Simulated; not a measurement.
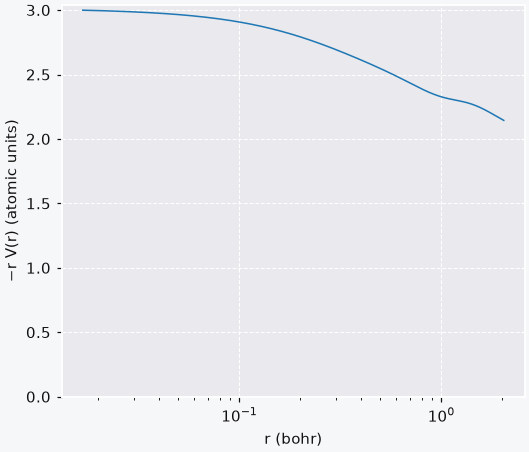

Li²⁺ (Z = 3, 1 electron) in the configuration 1s1. Computed with the in-house radial solver: scalar-relativistic Kohn-Sham, PBEsol, spin-unpolarised, spherical densities, finite nucleus.

```
Z 3
configuration 1s1
relativity scalar-relativistic
functional pbe_sol,pbe_sol
spin unpolarised
nucleus finite rms 2.444 fm
c 137.035999084
```

Launched within a batch that task.json describes:
```bash
python run_ks.py task.json out
```

The plot shows the screened charge −r V(r) of the Kohn-Sham potential.

### Read the plot.

Close to the nucleus it reaches 3.00, near the nuclear charge 3; inside the finite nucleus, left of the plot, it would fall to zero. It falls through 2.5, midway between the nuclear and the ionic charge, at r = 0.58 bohr, and stands at 2.14 at the end of the plot (r = 2.0 bohr); the net charge is +2. The exact potential would level off one unit above the net charge.

Time and hardware: the run behind this took 0.02 s (wall time) on one thread of Arm Neoverse V2. The host was shared with other jobs, which can slow a run.
